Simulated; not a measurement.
# Ta2NbO3: from a guess to a relaxed structure, part 2 of 3

Where does this trial cell of Ta2NbO3 go when cell and atoms are let free?

DFT PBE, scalar-relativistic, plane waves, PAW.

## (4) A loose first relaxation

input.yaml

```yaml
crystal:
  lattice:
    - [2.38528934, 1.37714744, 3.84453123]
    - [-2.38528934, 1.37714744, 3.84453123]
    - [0.0, -2.75429489, 3.84453123]
  atoms:
    - { symbol: Ta, position: [0.62571001, 0.62571001, 0.62571001] }
    - { symbol: Ta, position: [0.37428999, 0.37428999, 0.37428999] }
    - { symbol: Nb, position: [0.0, 0.0, 0.0] }
    - { symbol: O, position: [0.0, 0.5, 0.0] }
    - { symbol: O, position: [0.5, 0.0, 0.0] }
    - { symbol: O, position: [0.0, 0.0, 0.5] }
basis:
  ecutwfc: 420
kpoints:
  mp_grid: { grid: [6, 6, 6] }
hamiltonian:
  xc: pbe
scf:
  occupations: { method: gaussian, width: 0.1 }
  lower_state_search: "off"
output:
  forces: true
  stress: true
  eigenvalues: true
relax:
  adjacent_minimum: "off"
  f_tol: 0.04
  max_steps: 70
  cell: { stress_tol: 0.4 }
```

Started as:

```console
> dft run input.yaml --threads 1 --pin off --max-ram 2560MiB --backend cpu --events-out ev --progress --plain --runs-dir out
```

Log:

```text
Warning: RAYON_NUM_THREADS=1 ignored (pool sized by the plan → 1); use --threads N
Engine: dft, x86_64-unknown-linux-gnu
Pseudopotentials: kind: paw
Pseudopotential: Ta, paw, valence charge 13, recommended cutoff 420 eV (normal), Ta.paw
Pseudopotential: Nb, paw, valence charge 13, recommended cutoff 420 eV (normal), Nb.paw
Pseudopotential: O, paw, valence charge 6, recommended cutoff 420 eV (normal), O.paw
Functional definition: PBE
  parameter kappa = 0.804
  parameter beta = 0.06672455060314922
  exchange = pbe_x(kappa = kappa, mu = beta*pi^2/3)
  correlation = pbe_c(beta = beta)
Crystal: 6 atoms, lattice volume = 75.773 Å³
Basis set: ecut = 420 eV, 1459 PW (Γ), exchange–correlation on 64×64×64 points (8 copies of the dense FFT grid, shifted against one another)
Bands: 35, of which v1, the nominal top of the filled ones, is band 29 counted from 1 (28 counted from 0)
Symmetry: 12 space group operations
Space group: R-3m (ITA 166), of the structure as read, at distance tolerance 4.2e-5 Å
k-points: 32 of 216
Non-local potential: Ta, projectors of the file, l = 0: 3, l = 1: 2, l = 2: 2, l = 3: 1
Non-local potential: Nb, projectors of the file, l = 0: 3, l = 1: 2, l = 2: 2, l = 3: 1
Non-local potential: O, projectors of the file, l = 0: 2, l = 1: 2, l = 2: 1
PAW form: soft (Blöchl's): semilocal exchange-correlation on the pseudo side does not see the compensation charge
PAW one-centre angular grid: Ta, 590 points (default); XC on 64 Gauss nodes
PAW one-centre angular grid: Nb, 590 points (default); XC on 64 Gauss nodes
PAW one-centre angular grid: O, 110 points (default); XC on 64 Gauss nodes
Initial density: superposition of atomic densities (neutral atoms: chi_scale 0, normalization atom), corrected by the library's trained network
Initial wavefunctions: pseudopotential atomic-orbital guess
Functional: x = pbe(κ = 0.804, μ = 0.2195149727645171), c = pbe(β = 0.06672455060314922)
SCF iter   1: F=—  HF=-26112.503364 eV  |F-HF|=—  |Δ(HF+E_count)|=         —  Δρ=3.00e-2  dr2=1.20e0  ethr=1.77e-3  ⟨swp⟩=5.1  Hψ=4472  notcnv=0
preconditioner: auto → Kerker (q_TF=auto, 2.602 Å⁻¹)  [metal: Δε(μ)=0.023 eV  Ē_g=7.671 eV  σ=0.100 eV  W_gap=0.13  n_scr=14 (ndim 8)  ℏωp=24.5 eV  f_vac=0.000  D(μ)=4.55/eV (n_scr^D=58)]
SCF iter   2: F=—  HF=-26112.379677 eV  |F-HF|=—  |Δ(HF+E_count)|=   1.24e-1  Δρ=1.21e-2  dr2=2.64e-1  ethr=1.77e-3  ⟨swp⟩=1.8  Hψ=1430  notcnv=0  defer=9
SCF iter   3: F=—  HF=-26112.341349 eV  |F-HF|=—  |Δ(HF+E_count)|=   3.83e-2  Δρ=3.42e-3  dr2=7.74e-3  ethr=4.64e-4  ⟨swp⟩=1.7  Hψ=1178  notcnv=0  defer=25
SCF iter   4: F=—  HF=-26112.339351 eV  |F-HF|=—  |Δ(HF+E_count)|=   2.00e-3  Δρ=1.11e-3  dr2=1.57e-3  ethr=1.36e-5  ⟨swp⟩=2.0  Hψ=1630  notcnv=0  defer=27
SCF iter   5: F=—  HF=-26112.339229 eV  |F-HF|=—  |Δ(HF+E_count)|=   1.22e-4  Δρ=4.18e-4  dr2=1.52e-4  ethr=2.75e-6  ⟨swp⟩=2.0  Hψ=1354  notcnv=0  defer=27
SCF iter   6: F=—  HF=-26112.339221 eV  |F-HF|=—  |Δ(HF+E_count)|=   7.81e-6  Δρ=5.90e-5  dr2=3.04e-6  ethr=2.66e-7  ⟨swp⟩=1.6  Hψ=1128  notcnv=0  defer=27
SCF iter   7: F=—  HF=-26112.339241 eV  |F-HF|=—  |Δ(HF+E_count)|=   1.98e-5  Δρ=7.98e-6  dr2=5.83e-8  ethr=1.75e-10  ⟨swp⟩=8.7  Hψ=5340  notcnv=0
SCF iter   8: F=-26112.339241 eV  HF=-26112.339241 eV  |F-HF|=2.15e-10  |Δ(HF+E_count)|=  5.46e-11  Δρ=1.20e-6  dr2=9.27e-10  ethr=1.02e-10  ⟨swp⟩=2.6  Hψ=3721  notcnv=0
SCF 1 converged in 8 iterations: F = -26112.339241 eV  dr2 = 9.27e-10
relax step   1: F+E_penalty+E_count = -26112.33924056 eV  Δ(F+E_penalty+E_count) = +0.000e0 eV  max|allowed force component| = 3.177e-1 eV/Å  Δτ_max = 0.0000 Å  P = -8.072 GPa  Ω = 75.773 Å³  (8 SCF iters, dr2 threshold 1.00e-7 eV, accepted)
Crystal: 6 atoms, lattice volume = 74.246 Å³
Basis set: ecut = 420 eV, 1417 PW (Γ), exchange–correlation on 64×64×64 points (8 copies of the dense FFT grid, shifted against one another)
Initial density: handed on by an earlier stage of this run
Initial wavefunctions: those handed on with the density
iter 1 solved again at ethr=1.01e-3 eV; its pass at ethr=3.10e-3 eV (dr2=5.74e-1 eV) is discarded
SCF iter   1: F=—  HF=-26113.800850 eV  |F-HF|=—  |Δ(HF+E_count)|=         —  Δρ=2.14e-2  dr2=5.79e-1  ethr=1.01e-3  ⟨swp⟩=1.0  Hψ=6836  notcnv=0
preconditioner: auto → Kerker (q_TF=auto, 2.611 Å⁻¹)  [metal: Δε(μ)=0.020 eV  Ē_g=7.802 eV  σ=0.100 eV  W_gap=0.11  n_scr=20 (ndim 8)  ℏωp=24.8 eV  f_vac=0.000  D(μ)=4.42/eV (n_scr^D=56)]
SCF iter   2: F=—  HF=-26113.711048 eV  |F-HF|=—  |Δ(HF+E_count)|=   8.98e-2  Δρ=9.71e-3  dr2=1.31e-1  ethr=1.01e-3  ⟨swp⟩=2.0  Hψ=1193  notcnv=0
SCF iter   3: F=—  HF=-26113.682530 eV  |F-HF|=—  |Δ(HF+E_count)|=   2.85e-2  Δρ=1.27e-3  dr2=1.38e-3  ethr=2.30e-4  ⟨swp⟩=2.0  Hψ=1377  notcnv=0
SCF iter   4: F=—  HF=-26113.682351 eV  |F-HF|=—  |Δ(HF+E_count)|=   1.79e-4  Δρ=4.64e-4  dr2=1.77e-4  ethr=2.42e-6  ⟨swp⟩=2.1  Hψ=1673  notcnv=0  defer=1
SCF iter   5: F=—  HF=-26113.682330 eV  |F-HF|=—  |Δ(HF+E_count)|=   2.09e-5  Δρ=9.11e-5  dr2=6.79e-6  ethr=3.10e-7  ⟨swp⟩=2.8  Hψ=1817  notcnv=0  defer=1
SCF iter   6: F=-26113.682330 eV  HF=-26113.682330 eV  |F-HF|=4.33e-8  |Δ(HF+E_count)|=   1.29e-7  Δρ=2.42e-5  dr2=3.32e-7  ethr=1.05e-9  ⟨swp⟩=7.4  Hψ=4967  notcnv=0
SCF 2 converged in 6 iterations: F = -26113.682330 eV  dr2 = 3.32e-7
relax step   2: F+E_penalty+E_count = -26113.68232968 eV  Δ(F+E_penalty+E_count) = -1.343e0 eV  max|allowed force component| = 1.291e0 eV/Å  Δτ_max = 0.0108 Å  P = -7.058 GPa  Ω = 74.246 Å³  energy of the carried Pulay correction = +4.876e-3 eV  (6 SCF iters, dr2 threshold 6.00e-7 eV, accepted)
Crystal: 6 atoms, lattice volume = 71.904 Å³
Basis set: ecut = 420 eV, 1421 PW (Γ), exchange–correlation on 64×64×64 points (8 copies of the dense FFT grid, shifted against one another)
iter 1 solved again at ethr=2.01e-4 eV; its pass at ethr=3.10e-3 eV (dr2=1.15e-1 eV) is discarded
SCF iter   1: F=—  HF=-26114.928109 eV  |F-HF|=—  |Δ(HF+E_count)|=         —  Δρ=1.45e-2  dr2=1.14e-1  ethr=2.01e-4  ⟨swp⟩=1.0  Hψ=6844  notcnv=0
preconditioner: auto → Kerker (q_TF=auto, 2.625 Å⁻¹)  [metal: Δε(μ)=0.013 eV  Ē_g=8.196 eV  σ=0.100 eV  W_gap=0.07  n_scr=20 (ndim 8)  ℏωp=25.2 eV  f_vac=0.000  D(μ)=4.92/eV (n_scr^D=56)]
SCF iter   2: F=—  HF=-26114.915263 eV  |F-HF|=—  |Δ(HF+E_count)|=   1.28e-2  Δρ=7.14e-3  dr2=2.48e-2  ethr=2.01e-4  ⟨swp⟩=1.1  Hψ=1122  notcnv=0
SCF iter   3: F=—  HF=-26114.912434 eV  |F-HF|=—  |Δ(HF+E_count)|=   2.83e-3  Δρ=1.18e-3  dr2=6.69e-4  ethr=4.35e-5  ⟨swp⟩=2.2  Hψ=1293  notcnv=0
SCF iter   4: F=—  HF=-26114.912436 eV  |F-HF|=—  |Δ(HF+E_count)|=   2.04e-6  Δρ=2.33e-4  dr2=3.58e-5  ethr=1.17e-6  ⟨swp⟩=2.5  Hψ=1786  notcnv=0
SCF iter   5: F=—  HF=-26114.912449 eV  |F-HF|=—  |Δ(HF+E_count)|=   1.31e-5  Δρ=4.89e-5  dr2=2.03e-6  ethr=6.28e-8  ⟨swp⟩=2.8  Hψ=1897  notcnv=0
SCF iter   6: F=-26114.912449 eV  HF=-26114.912449 eV  |F-HF|=5.21e-8  |Δ(HF+E_count)|=   3.51e-7  Δρ=1.15e-5  dr2=1.26e-7  ethr=1.05e-9  ⟨swp⟩=5.5  Hψ=4611  notcnv=0
SCF 3 converged in 6 iterations: F = -26114.912449 eV  dr2 = 1.26e-7
relax step   3: F+E_penalty+E_count = -26114.91244853 eV  Δ(F+E_penalty+E_count) = -1.230e0 eV  max|allowed force component| = 2.749e0 eV/Å  Δτ_max = 0.0614 Å  P = -2.175 GPa  Ω = 71.904 Å³  energy of the carried Pulay correction = +1.255e-2 eV  (6 SCF iters, dr2 threshold 6.00e-7 eV, accepted)
[... from here on, the SCF cycles and remarks between the steps are left out ...]
relax step   4: F+E_penalty+E_count = -26116.33546062 eV  Δ(F+E_penalty+E_count) = -1.423e0 eV  max|allowed force component| = 2.846e0 eV/Å  Δτ_max = 0.1326 Å  P = +2.806 GPa  Ω = 70.269 Å³  energy of the carried Pulay correction = +1.805e-2 eV  (7 SCF iters, dr2 threshold 6.00e-7 eV, accepted)
relax step   5: F+E_penalty+E_count = -26117.23267664 eV  Δ(F+E_penalty+E_count) = -8.972e-1 eV  max|allowed force component| = 1.249e0 eV/Å  Δτ_max = 0.1933 Å  P = -4.367 GPa  Ω = 73.856 Å³  energy of the carried Pulay correction = +6.137e-3 eV  (7 SCF iters, dr2 threshold 6.00e-7 eV, accepted)
relax step   6: F+E_penalty+E_count = -26117.46650937 eV  Δ(F+E_penalty+E_count) = -2.338e-1 eV  max|allowed force component| = 3.915e-1 eV/Å  Δτ_max = 0.1338 Å  P = +0.569 GPa  Ω = 73.128 Å³  energy of the carried Pulay correction = +8.509e-3 eV  (7 SCF iters, dr2 threshold 6.00e-7 eV, accepted)
relax step   7: F+E_penalty+E_count = -26117.53812950 eV  Δ(F+E_penalty+E_count) = -7.162e-2 eV  max|allowed force component| = 2.666e-1 eV/Å  Δτ_max = 0.0917 Å  P = +1.894 GPa  Ω = 73.925 Å³  energy of the carried Pulay correction = +5.916e-3 eV  (7 SCF iters, dr2 threshold 6.00e-7 eV, accepted)
relax step   8: F+E_penalty+E_count = -26117.79438553 eV  Δ(F+E_penalty+E_count) = -2.563e-1 eV  max|allowed force component| = 4.954e-1 eV/Å  Δτ_max = 0.1920 Å  P = +4.999 GPa  Ω = 77.211 Å³  energy of the carried Pulay correction = -4.501e-3 eV  (8 SCF iters, dr2 threshold 6.00e-7 eV, accepted)
relax step   9: F+E_penalty+E_count = -26118.17458915 eV  Δ(F+E_penalty+E_count) = -3.802e-1 eV  max|allowed force component| = 2.801e-2 eV/Å  Δτ_max = 0.1763 Å  P = +7.646 GPa  Ω = 81.088 Å³  energy of the carried Pulay correction = -1.623e-2 eV  (7 SCF iters, dr2 threshold 6.00e-7 eV, accepted)
relax step  10: F+E_penalty+E_count = -26118.36934167 eV  Δ(F+E_penalty+E_count) = -1.948e-1 eV  max|allowed force component| = 9.617e-1 eV/Å  Δτ_max = 0.0717 Å  P = -2.127 GPa  Ω = 86.852 Å³  energy of the carried Pulay correction = -3.264e-2 eV  (7 SCF iters, dr2 threshold 6.00e-7 eV, accepted)
relax step  11: F+E_penalty+E_count = -26118.17583949 eV  Δ(F+E_penalty+E_count) = +1.935e-1 eV  max|allowed force component| = 2.694e0 eV/Å  Δτ_max = 0.1943 Å  P = +6.028 GPa  Ω = 90.735 Å³  energy of the carried Pulay correction = -4.306e-2 eV  (7 SCF iters, dr2 threshold 6.00e-7 eV, rejected (line search))
relax step  12: F+E_penalty+E_count = -26118.42798765 eV  Δ(F+E_penalty+E_count) = -5.865e-2 eV  max|allowed force component| = 2.754e-1 eV/Å  Δτ_max = 0.0646 Å  P = -0.127 GPa  Ω = 88.156 Å³  energy of the carried Pulay correction = -3.619e-2 eV  (8 SCF iters, accepted)
relax step  13: F+E_penalty+E_count = -26118.43103103 eV  Δ(F+E_penalty+E_count) = -3.043e-3 eV  max|allowed force component| = 6.501e-3 eV/Å  Δτ_max = 0.0128 Å  P = -0.061 GPa  Ω = 88.600 Å³  energy of the carried Pulay correction = -3.739e-2 eV  (5 SCF iters, dr2 threshold 6.00e-7 eV, accepted)
relax step  14: F+E_penalty+E_count = -26118.52303695 eV  Δ(F+E_penalty+E_count) = -9.201e-2 eV  max|allowed force component| = 2.008e-3 eV/Å  Δτ_max = 0.0000 Å  P = +1.407 GPa  Ω = 88.600 Å³  stress off target by 1.67e0 GPa  SCF on the basis re-selected at this cell (its energy is not comparable with the rows above)  (6 SCF iters)
relax step  15: F+E_penalty+E_count = -26118.52487910 eV  Δ(F+E_penalty+E_count) = -1.842e-3 eV  max|allowed force component| = 1.326e-3 eV/Å  Δτ_max = 0.0090 Å  P = +0.190 GPa  Ω = 89.495 Å³  energy of the carried Pulay correction = -2.508e-3 eV  (5 SCF iters, dr2 threshold 6.00e-7 eV, accepted)
iter 1 solved again at ethr=1.26e-7 eV; its pass at ethr=3.10e-3 eV (dr2=7.21e-5 eV) is discarded
SCF iter   1: F=—  HF=-26118.527266 eV  |F-HF|=—  |Δ(HF+E_count)|=         —  Δρ=1.75e-4  dr2=1.18e-6  ethr=1.26e-7  ⟨swp⟩=3.8  Hψ=7474  notcnv=0
preconditioner: auto → LDOS  [metal: Δε(μ)=0.005 eV  Ē_g=8.686 eV  σ=0.100 eV  W_gap=0.03  n_scr=20 (ndim 8)  ℏωp=22.5 eV  f_vac=0.044  D(μ)=4.18/eV (n_scr^D=32)  β→1.0]
SCF iter   2: F=—  HF=-26118.527663 eV  |F-HF|=—  |Δ(HF+E_count)|=   3.97e-4  Δρ=2.67e-5  dr2=4.70e-7  ethr=2.07e-9  ⟨swp⟩=2.3  Hψ=1673  notcnv=0
SCF iter   3: F=—  HF=-26118.527663 eV  |F-HF|=—  |Δ(HF+E_count)|=   1.42e-7  Δρ=9.74e-6  dr2=6.29e-8  ethr=8.25e-10  ⟨swp⟩=2.0  Hψ=1642  notcnv=0
SCF iter   4: F=-26118.527663 eV  HF=-26118.527663 eV  |F-HF|=4.42e-9  |Δ(HF+E_count)|=   4.86e-8  Δρ=1.80e-6  dr2=3.28e-9  ethr=6.74e-12  ⟨swp⟩=4.2  Hψ=4619  notcnv=0
SCF 16 converged in 4 iterations: F = -26118.527663 eV  dr2 = 3.28e-9
relax step  16: F+E_penalty+E_count = -26118.52766279 eV  Δ(F+E_penalty+E_count) = -2.784e-3 eV  max|allowed force component| = 1.528e-3 eV/Å  Δτ_max = 0.0000 Å  P = +0.202 GPa  Ω = 89.495 Å³  stress off target by 2.31e-1 GPa  SCF on the basis re-selected at this cell (its energy is not comparable with the rows above)  (4 SCF iters)
basis re-selected at this cell: Δ(F+E_penalty+E_count) = -2.784e-3 eV, ΔP = +0.012 GPa vs the last step (what re-selecting the basis moved, of the pressure what is left beyond the Pulay correction that the steps carried, after the strain that the cell walked since its last selection, with what the two solves' SCF thresholds leave and, on support functions, any second-order correction that the steps lacked; it is no measure of the basis error at this ecutwfc). This SCF's stress stands 2.31e-1 GPa from its target on what of the cell is left free (relax.cell.stress_tol is 4.00e-1 GPa) and its largest allowed force component is 1.53e-3 eV/Å (relax.f_tol is 4.00e-2 eV/Å): within both
SCF converged after 4 iterations
Free energy (F): -26118.527663 eV
Harris-Foulkes:  -26118.527663 eV  (|F-HF|=4.42e-9)
Internal energy: -26118.506738 eV  (E = F + TS)
E sigma→0 (E₀):  -26118.517200 eV
Entropy (-TS):   -0.020925 eV (-3.488 meV/atom)
Fermi energy:    13.374100 eV
--- Per-component energies (eV) ---
  E_band       = -481.884480
  E_kinetic    = 1643.198157
  E_local      = -3652.242668  (includes V_loc(G=0)·N_el)
  E_nonlocal   = 291.953908
  E_hartree    = 1285.639877
  E_xc         = -829.012066
  E_vxc        = -897.139559  (∫ρ·V_xc dr)
  E_paw        = -20340.007515  (= ΣΔE_a)
  E_vpaw       = -438.941644  (= ΣTr[D̂ρ^β])
  E_aug_tail   = 0.007444  (compensation charges beyond the density's cutoff)
  E_ewald      = -4518.043874
  E_smearing   = -0.020925  (= −TS)
  E_closure    = -0.000000  (closes the sum)
  Σ components = -26118.527663   (vs F -26118.527663, Δ=0.00e0)
--- Forces (eV/Å), atoms counted from 1 ---
  atom   1  Ta     0.00000000     0.00000000    -0.00152816
  atom   2  Ta    -0.00000000    -0.00000000     0.00152816
  atom   3  Nb     0.00000000    -0.00000000    -0.00000000
  atom   4  O     -0.00000000     0.00000000    -0.00000000
  atom   5  O     -0.00000000     0.00000000    -0.00000000
  atom   6  O      0.00000000     0.00000000     0.00000000
  max |Σ_I F_I| component: 4.63e-18 eV/Å
--- Stress (GPa, compression-positive) ---
        0.230526      -0.000000       0.000000
       -0.000000       0.230526       0.000000
        0.000000       0.000000       0.143729
  P = ⅓ Tr σ = 0.2016 GPa (2.016 kbar)
--- Band table (eV; the first three rows and the last of 32) ---
  k-point 0: bands = ["-55.5616", "-55.5471", "-42.4186", "-22.3258", "-22.2137", "-22.1554", "-22.1554", "-21.9978", "-21.9978", "-18.9202", "-18.2139", "-18.2139", "-7.0273", "-6.1423", "-6.1423", "5.3914", "6.3247", "6.3247", "6.9221", "6.9221", "7.0709", "9.2437", "9.7588", "9.7588", "10.4640", "11.5406", "11.5406", "13.4561", "13.4561", "13.7508", "14.4656", "14.4656", "14.6862", "14.6862", "15.0288"]
  k-point 1: bands = ["-55.5607", "-55.5480", "-42.4187", "-22.3192", "-22.2217", "-22.1494", "-22.1488", "-22.0050", "-22.0041", "-18.9202", "-18.2176", "-18.2125", "-6.9576", "-6.1696", "-6.1431", "5.4931", "6.3251", "6.3928", "6.7920", "6.8375", "6.9850", "9.1712", "9.5341", "9.6394", "10.2196", "11.6864", "11.9396", "13.3712", "13.4624", "13.8723", "14.4711", "14.6337", "14.7772", "14.9181", "15.0297"]
  k-point 2: bands = ["-55.5584", "-55.5503", "-42.4189", "-22.3008", "-22.2430", "-22.1350", "-22.1240", "-22.0290", "-22.0216", "-18.9200", "-18.2241", "-18.2097", "-6.7941", "-6.2486", "-6.1447", "5.7628", "6.2544", "6.4587", "6.5005", "6.6780", "7.3307", "8.1536", "8.8616", "9.9573", "10.3453", "11.6483", "12.6381", "13.1338", "13.6204", "14.1013", "14.4533", "14.9258", "15.0005", "15.0799", "15.4888"]
  k-point 31: bands = ["-55.5606", "-55.5480", "-42.4186", "-22.3097", "-22.2442", "-22.1051", "-22.1051", "-22.0542", "-22.0542", "-18.9314", "-18.2133", "-18.2133", "-6.7224", "-6.0483", "-6.0483", "4.8066", "5.3646", "6.3010", "6.3010", "6.6367", "6.6367", "8.8201", "8.8201", "10.5025", "11.9644", "12.3147", "12.3147", "12.3221", "12.7445", "12.7445", "15.6711", "15.6711", "16.0358", "16.2613", "16.2613"]
--- Relaxed structure (14 steps of the walk, 13 accepted, 2 SCFs on fresh bases) ---
  F+E_penalty+E_count = -26118.52766279 eV   max|allowed force component| = 1.528e-3 eV/Å   (the final SCF, on the basis selected at the relaxed cell)
  cell:  # Å, volume = 89.4954 Å³
    - [2.553099734051572, 1.474032817004413, 3.9634594322998287]
    - [-2.553099734051572, 1.474032817004413, 3.9634594322998287]
    - [-1.7292081104098202e-33, -2.9480656391634983, 3.963459430382777]
  atoms:
    - { symbol: Ta, position: [0.7235473692096878, 0.7235473692096878, 0.7235473692096879] }
    - { symbol: Ta, position: [0.27645263079031257, 0.27645263079031257, 0.27645263079031257] }
    - { symbol: Nb, position: [-9.776400056208895e-19, -9.776400056208895e-19, -9.776400040416574e-19] }
    - { symbol: O, position: [2.7755575615628914e-17, 0.5, 0.0] }
    - { symbol: O, position: [0.5, 2.7755575615628914e-17, 0.0] }
    - { symbol: O, position: [0.0, 0.0, 0.5] }
```

Run time: 44 s. Hardware: 1 thread of Intel Xeon 6975P-C (Granite Rapids), shared host; peak memory 0.45 GiB.

Relaxation path:

```csv
step,energy from step 1 (eV/cell),largest force component (eV/Å),pressure (GPa),volume (Å³)
1,0.0000,0.3177,-8.07,75.77
2,-1.3431,1.2909,-7.06,74.25
3,-2.5732,2.7492,-2.17,71.90
4,-3.9962,2.8461,2.81,70.27
5,-4.8934,1.2490,-4.37,73.86
6,-5.1273,0.3915,0.57,73.13
7,-5.1989,0.2666,1.89,73.92
8,-5.4551,0.4954,5.00,77.21
9,-5.8353,0.0280,7.65,81.09
10,-6.0301,0.9617,-2.13,86.85
11,-5.8366,2.6940,6.03,90.74
12,-6.0887,0.2754,-0.13,88.16
13,-6.0918,0.0065,-0.06,88.60
14,-6.1838,0.0020,1.41,88.60
15,-6.1856,0.0013,0.19,89.50
16,-6.1884,0.0015,0.20,89.50
```

Step 1 is the start. Steps 14, 16 each repeat the geometry before them on a plane-wave basis chosen anew, so the energy can jump there without any move. Step 11 was tried and not accepted.

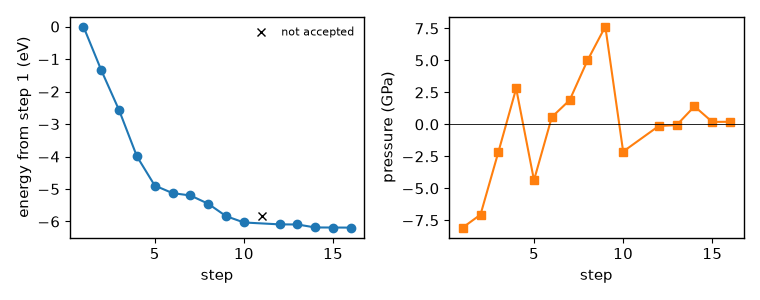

Energy and pressure along the relaxation.

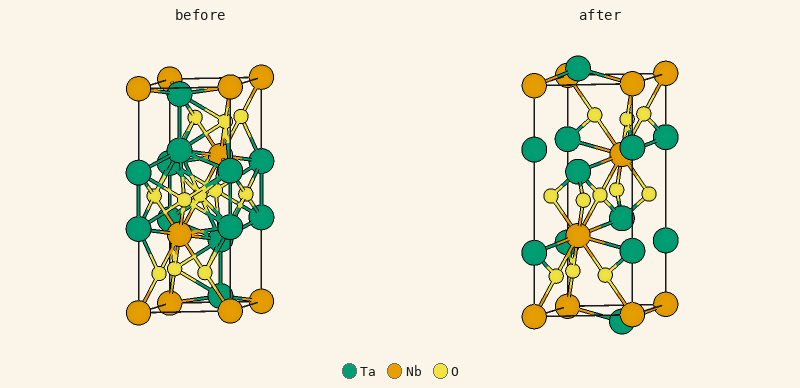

Before and after, at one scale.

Lengths and angles in the start's conventional setting:

|  | before | after | change |
| --- | --- | --- | --- |
| a (Å) | 4.771 | 5.106 | +7.0 % |
| b (Å) | 4.771 | 5.106 | +7.0 % |
| c (Å) | 11.534 | 11.890 | +3.1 % |
| volume (Å³/atom) | 12.63 | 14.92 | +18.1 % |
| shortest distance (Å) | 2.365 | 1.969 | -16.7 % |
| space group (0.01 Å) | R-3m | R-3m | same |

Forces and stress were held to the start's 12 operations: a distortion of lower symmetry was not tested.

(Part 2 of 3 ends here.)
